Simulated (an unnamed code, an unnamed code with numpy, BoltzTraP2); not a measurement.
# Carriers in N, part 3 of 4

Wanted: the gap, valleys, effective masses and constant-relaxation-time transport of N.

unnamed code; DFT LDA, scalar-relativistic, plane waves, PAW.

So far, gap on the ground-state mesh (eV): step 2 (a first look on a coarse mesh) 6.75; step 3 (rough relaxation) 6.26; step 4 (relaxing the structure) 6.19; step 5 (tighter thresholds) 6.17. The relaxed cell has a = 3.715, c = 4.960 Å (conventional setting).

## (7) Effective masses

The curvature is taken from levels at small steps around each extremum, in 13 directions and at two step lengths.

input.yaml

```yaml
crystal:
  lattice:
    - [3.7149753641, 0.0, 0.0]
    - [0.0, 3.7149753641, 0.0]
    - [0.0, 0.0, 4.959865519]
  atoms:
    - { symbol: "N", position: [0.8959259752, 0.8959259752, 0.0] }
    - { symbol: "N", position: [0.6040740248, 0.3959259752, 0.5] }
    - { symbol: "N", position: [0.1040740248, 0.1040740248, 0.0] }
    - { symbol: "N", position: [0.3959259752, 0.6040740248, 0.5] }
kpoints:
  mp_grid: { grid: [6, 6, 6] }
hamiltonian:
  xc: lda
scf:
  occupations: { method: gaussian, width: 0.01 }
  n_extra_bands: 10
output:
  eigenvalues: true
  eigenstates:
    kpoints:
      - [0.0, 0.0, 0.0]
      - [0.004730054, 0.0, 0.0]
      - [0.0, 0.004730054, 0.0]
      - [0.0, 0.0, 0.006315097]
      - [0.003344653, 0.003344653, 0.0]
      - [0.003344653, -0.003344653, 0.0]
      - [0.003344653, 0.0, 0.004465448]
      - [0.003344653, 0.0, -0.004465448]
      [... 98 more points cut here ...]
checkpoint:
  read: start.run
  write: ck
  compress: false
  write_wavefunctions: false
  write_every: 100000
```

Started as:

```bash
$ dft run input.yaml --threads 2 --pin off --max-ram 5120MiB --backend cpu --events-out ev --progress --plain --runs-dir out
```

Numbers of over 12 decimals in the logs are rounded to 6 here.

Output:

```text
[...]
Crystal: 4 atoms, lattice volume = 68.451 Å³
Basis set: ecut = 420 eV, 1337 PW (Γ)
Bands: 20, of which v1, the nominal top of the filled ones, is band 10 counted from 1 (9 counted from 0)
Symmetry: 16 space group operations
[...]
k-points: 40 of 216
[...]
SCF iter   2: F=-1494.566680 eV  HF=-1494.566680 eV  |F-HF|=1.59e-12  |Δ(HF+E_count)|=   1.81e-9  Δρ=7.81e-8  dr2=1.43e-12  ethr=1.00e-12  ⟨swp⟩=5.1  Hψ=2464  notcnv=0
SCF 1 converged in 2 iterations: F = -1494.566680 eV  dr2 = 1.43e-12
[...]
SCF converged after 2 iterations
Free energy (F): -1494.566680 eV
[...]
Internal energy: -1494.566680 eV  (E = F + TS)
E sigma→0 (E₀):  -1494.566680 eV
Fermi energy:    -1.042638 eV
[...]
--- Band table (eV; the first three rows and the last of 40) ---
  k-point 0: bands = [... 6 lower, -5.6832, -5.6832, -5.5677, -4.5927, 2.0438, 3.3343, 3.9750, 3.9750, ... 6 higher]
  k-point 1: bands = [... 6 lower, -5.6964, -5.6964, -5.3319, -4.6043, 2.1185, 3.2335, 3.9751, 3.9751, ... 6 higher]
  k-point 2: bands = [... 6 lower, -5.7233, -5.7233, -5.0251, -4.6590, 2.3296, 2.9699, 3.9742, 3.9742, ... 6 higher]
  k-point 39: bands = [... 6 lower, -6.1142, -6.1142, -4.1291, -4.1291, 3.3573, 3.3573, 4.8802, 4.8802, ... 6 higher]
```

Wall time 3.2 s (2 threads of Arm Neoverse V2, shared host); peak memory 0.3 GiB; 6.2 s of CPU time.

This step gave:

* gap: 6.173 eV
* least direct gap at the extrema: 6.636 eV

Principal masses from central differences at 0.008 and 0.03 1/Å; none where several bands meet, where no mass tensor could be fitted or where the gap at the point is too small for a parabola. Band extrema:

```csv
band,point,k1,k2,k3,valleys in the zone,degeneracy,E - E_VBM (eV),direct gap there (eV),m1 (m_e),m2 (m_e),m3 (m_e),DOS mass of one valley (m_e),conductivity mass (m_e),non-parabolicity (1/eV)
conduction,Γ,0,0,0,1,1,6.173,6.636,0.862,0.862,2.24,1.18,1.08,-
valence,A,-0.5,-0.5,-0.5,1,2,0,7.486,-,-,-,-,-,-
```

Cartesian directions of the cell. Directional masses, by row:

```csv
band,point,branch from the edge,offset from the edge (eV),m along 100 (m_e),m along 010 (m_e),m along 001 (m_e),m along 110 (m_e),m along 101 (m_e),m along 011 (m_e),m along 111 (m_e)
conduction,Γ,1,0,0.862,0.862,2.24,0.862,1.24,1.24,1.08
valence,A,1,0,3.44,3.44,6.77,4.77,4.57,4.57,5.29
valence,A,2,0,3.44,3.44,6.77,2.69,4.57,4.57,3.37
```

Band alignment, in eV, zero at the valence-band maximum:

```csv
,energy (eV)
conduction Γ,6.17
valence A,0.00
valence A,0.00
```

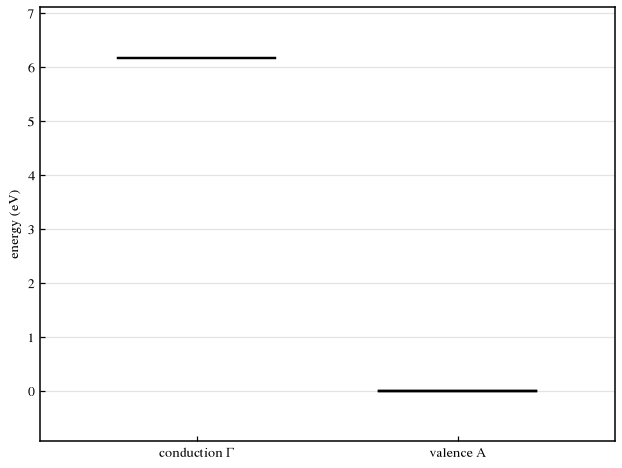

Band alignment.

The refined gap is 6.173 eV, within a few meV of the value on the ground-state mesh.

## (8) Boltzmann transport at constant relaxation time

Boltzmann transport with one relaxation time: doping only moves the chemical potential, and τ drops out of the Seebeck and Hall coefficients.

This step: DFT LDA, scalar-relativistic, plane waves, PAW (unnamed code with numpy post-processing).

This step gave:

```yaml
hole_density_of_states_mass_at_300_k: 8.15 m_e, all valleys
electron_density_of_states_mass_at_300_k: 1.2 m_e, all valleys; rough where light
gap_used: 6.173 eV
```

Rigid bands, constant relaxation time; rows that the mesh does not resolve are left out; y agrees with x. Transport, by row, the first 40 of 48 rows:

```csv
T (K),"doping (cm^-3, + holes)",mu - E_VBM (eV),S x (uV/K),S z (uV/K),sigma/tau x (1/(Ω m s)),sigma/tau z (1/(Ω m s)),kappa_e/tau x (W/(m K s)),kappa_e/tau z (W/(m K s)),S² sigma/tau x (W/(m K² s)),S² sigma/tau z (W/(m K² s)),"R_H, B along z (cm³/C)",Lorenz number (1e-8 V²/K²),conductivity mass (m_e),minority/majority carriers,mean S with tau ~ 1/DOS (uV/K)
300,-1.00e21,6.46,-37.2,-33.6,2.89e19,1.08e19,2.06e14,7.77e13,4.00e10,1.22e10,-0.00623,2.38,1.23,1.80e-109,-19
300,-3.00e20,6.302,-78,-79.3,9.24e18,3.52e18,6.15e13,2.35e13,5.62e10,2.21e10,-0.0208,2.22,1.15,2.60e-106,-52.5
300,-1.00e20,6.228,-141.2,-140,3.15e18,1.20e18,1.93e13,7.43e12,6.27e10,2.36e10,-0.0624,2.04,1.13,1.40e-104,-104.6
300,-3.00e19,6.178,-230.2,-228.6,9.51e17,3.66e17,5.50e12,2.11e12,5.04e10,1.91e10,-0.208,1.93,1.12,3.10e-103,-187.1
300,-1.00e19,6.145,-320.2,-318.7,3.18e17,1.23e17,1.80e12,6.89e11,3.26e10,1.24e10,-0.625,1.88,1.11,3.50e-102,-274.7
300,-3.00e18,6.112,-422.2,-420.8,9.54e16,3.68e16,5.34e11,2.05e11,1.70e10,6.52e9,-2.08,1.86,1.11,4.20e-101,-375.8
300,-1.00e18,6.083,-516.4,-515,3.18e16,1.23e16,1.78e11,6.81e10,8.49e9,3.26e9,-6.25,1.86,1.11,3.80e-100,-469.8
300,-1.00e17,6.023,-714.6,-713.2,3.18e15,1.23e15,1.77e10,6.80e9,1.63e9,6.25e8,-62.5,1.86,1.11,3.90e-98,-667.8
300,1.00e17,0.2242,975.8,906.8,7.41e14,2.10e14,4.44e9,5.32e8,7.05e8,1.73e8,56.8,1.85,5,3.90e-98,899
300,1.00e18,0.1647,777.4,708.4,7.41e15,2.10e15,4.44e10,5.32e9,4.48e9,1.06e9,5.68,1.85,5,3.90e-100,700.6
300,3.00e18,0.1362,682.8,613.8,2.22e16,6.31e15,1.33e11,1.59e10,1.04e10,2.38e9,1.89,1.85,5,4.30e-101,605.9
300,1.00e19,0.105,579.2,510,7.40e16,2.10e16,4.44e11,5.31e10,2.48e10,5.46e9,0.568,1.85,5,3.90e-102,502.4
300,3.00e19,0.0764,484.9,415.4,2.22e17,6.26e16,1.33e12,1.59e11,5.22e10,1.08e10,0.189,1.86,5.01,4.20e-103,408.2
300,1.00e20,0.0443,382.6,312,7.38e17,2.05e17,4.43e12,5.23e11,1.08e11,1.99e10,0.0568,1.86,5.03,3.70e-104,306.2
300,3.00e20,0.0133,291.8,218,2.20e18,5.80e17,1.33e13,1.52e12,1.87e11,2.76e10,0.0189,1.88,5.09,3.70e-105,216.3
300,1.00e21,-0.0262,200,116.2,7.17e18,1.58e18,4.37e13,4.54e12,2.87e11,2.13e10,0.00565,1.92,5.31,2.40e-106,128.7
600,-1.00e21,6.451,-72.3,-71.3,2.86e19,1.07e19,3.82e14,1.46e14,1.49e11,5.44e10,-0.00624,2.24,1.25,1.30e-54,-41.9
600,-3.00e20,6.285,-138.4,-137.7,9.06e18,3.45e18,1.10e14,4.16e13,1.74e11,6.54e10,-0.0208,2.03,1.18,1.10e-52,-99.9
600,-1.00e20,6.194,-218.6,-218,3.08e18,1.17e18,3.53e13,1.34e13,1.47e11,5.57e10,-0.0625,1.91,1.15,1.90e-51,-174.5
600,-3.00e19,6.119,-316.7,-315.9,9.28e17,3.55e17,1.04e13,3.94e12,9.31e10,3.54e10,-0.208,1.86,1.15,2.70e-50,-269.8
600,-1.00e19,6.058,-409.7,-408.8,3.10e17,1.18e17,3.43e12,1.31e12,5.20e10,1.98e10,-0.625,1.84,1.14,2.60e-49,-361.8
600,-3.00e18,5.995,-512.9,-511.9,9.31e16,3.56e16,1.03e12,3.91e11,2.45e10,9.33e9,-2.08,1.84,1.14,2.90e-48,-464.6
600,-1.00e18,5.937,-607.4,-606.4,3.10e16,1.19e16,3.42e11,1.30e11,1.14e10,4.36e9,-6.25,1.84,1.14,2.60e-47,-559
600,-1.00e17,5.818,-805.7,-804.8,3.10e15,1.19e15,3.42e10,1.30e10,2.01e9,7.69e8,-62.5,1.84,1.14,2.70e-45,-757.3
600,1.00e17,0.5113,1069,991.6,6.72e14,9.94e13,6.18e9,8.84e8,7.67e8,97800000,55.5,1.53,5.86,2.70e-45,1012
600,1.00e18,0.3922,870.4,793.2,6.72e15,9.94e14,6.18e10,8.84e9,5.09e9,6.26e8,5.55,1.53,5.86,2.70e-47,813.5
600,3.00e18,0.3354,775.8,698.6,2.01e16,2.98e15,1.85e11,2.65e10,1.21e10,1.46e9,1.85,1.53,5.86,3.00e-48,718.8
600,1.00e19,0.2731,672,594.9,6.71e16,9.93e15,6.18e11,8.85e10,3.03e10,3.51e9,0.555,1.53,5.86,2.70e-49,615.1
600,3.00e19,0.2161,577.4,500.3,2.01e17,2.97e16,1.85e12,2.66e11,6.71e10,7.43e9,0.185,1.53,5.87,2.90e-50,520.7
600,1.00e20,0.1533,474,397,6.70e17,9.78e16,6.17e12,8.87e11,1.51e11,1.54e10,0.0555,1.53,5.88,2.60e-51,417.8
600,3.00e20,0.095,380.1,303.6,2.00e18,2.84e17,1.85e13,2.68e12,2.90e11,2.62e10,0.0185,1.54,5.91,2.80e-52,325.4
600,1.00e21,0.0274,278.8,204.9,6.62e18,8.45e17,6.09e13,9.09e12,5.14e11,3.55e10,0.00552,1.55,6,2.30e-53,229.3
900,-1.00e21,6.437,-103.2,-102.3,2.80e19,1.05e19,5.24e14,1.94e14,2.98e11,1.10e11,-0.00626,2.08,1.27,3.40e-36,-63.9
900,-3.00e20,6.255,-182.4,-181.1,8.84e18,3.35e18,1.53e14,5.74e13,2.94e11,1.10e11,-0.0209,1.93,1.21,1.20e-34,-137.1
900,-1.00e20,6.142,-268.5,-267.4,2.99e18,1.14e18,5.00e13,1.88e13,2.16e11,8.13e10,-0.0626,1.85,1.19,1.50e-33,-220.2
900,-3.00e19,6.039,-369.1,-367.9,9.03e17,3.44e17,1.49e13,5.58e12,1.23e11,4.65e10,-0.209,1.83,1.18,1.90e-32,-319.4
900,-1.00e19,5.95,-462.9,-461.7,3.01e17,1.15e17,4.94e12,1.86e12,6.46e10,2.44e10,-0.626,1.82,1.18,1.80e-31,-412.6
900,-3.00e18,5.856,-566.3,-565.1,9.05e16,3.44e16,1.48e12,5.56e11,2.90e10,1.10e10,-2.09,1.81,1.18,2.00e-30,-515.9
900,-1.00e18,5.771,-660.9,-659.7,3.02e16,1.15e16,4.93e11,1.85e11,1.32e10,5.00e9,-6.26,1.81,1.18,1.80e-29,-610.4
900,-1.00e17,5.592,-859.2,-858,3.02e15,1.15e15,4.93e10,1.85e10,2.23e9,8.45e8,-62.6,1.81,1.18,1.80e-27,-808.8
```

Mean of the diagonal. The Seebeck coefficient by p-type doping:

```csv
p-type doping (cm^-3),300 K (μV/K),600 K (μV/K),900 K (μV/K)
1.0e17,953,1043,1096
1.0e18,754,845,897
3.0e18,660,750,802
1.0e19,556,646,699
3.0e19,462,552,604
1.0e20,359,448,501
3.0e20,267,355,407
1.0e21,172,254,305
```

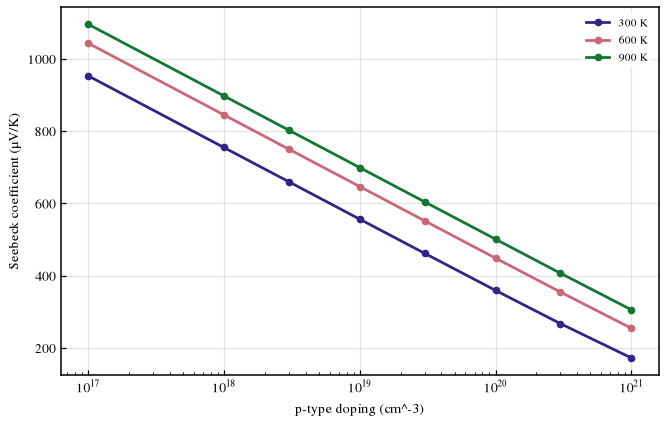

Seebeck coefficient against p-type doping.

The density of states has structure finer than the step of the table below, so its rows give means over 0.5 eV, whole bins alone (the curve runs from -1.5 to 7.66 eV). Peaks (eV: height): -0.34: 8.00, 7.46: 15.1.

The density of states by energy, zero at the valence-band maximum; means over each step:

```csv
energy (eV),density of states (states/eV/cell)
-1.0,0.610
-0.5,4.97
0.0,2.38
0.5,0
1.0,0
1.5,0
2.0,0
2.5,0
3.0,0
3.5,0
4.0,0
4.5,0
5.0,0
5.5,0
6.0,0.0187
6.5,0.411
7.0,1.22
```

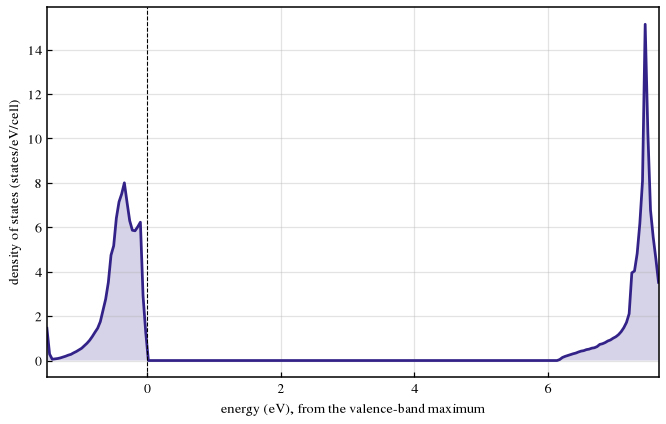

Density of states, plotted against energy.

Settings: bands on 16×16×12 points, 1982 star functions (5 a point), sums on 90×90×70; no shift of the gap.

The thermal density-of-states mass of electrons, 1.2 mₑ, agrees with 1.2 mₑ from the curvature and the valley count.

(Continued in part 4 of 4.)

[Launcher and loader lines and one remark on files are left out of these logs.]

[Logs are printed without paths, hosts, clocks, repeated set-up lines and the standing remarks that a program may print on its own settings, such as how far it seeks lower states.]

[Hosts, paths, dates, database ids (printed as entryN), source tags and the programs' standing remarks are cut or masked in the printed files.]
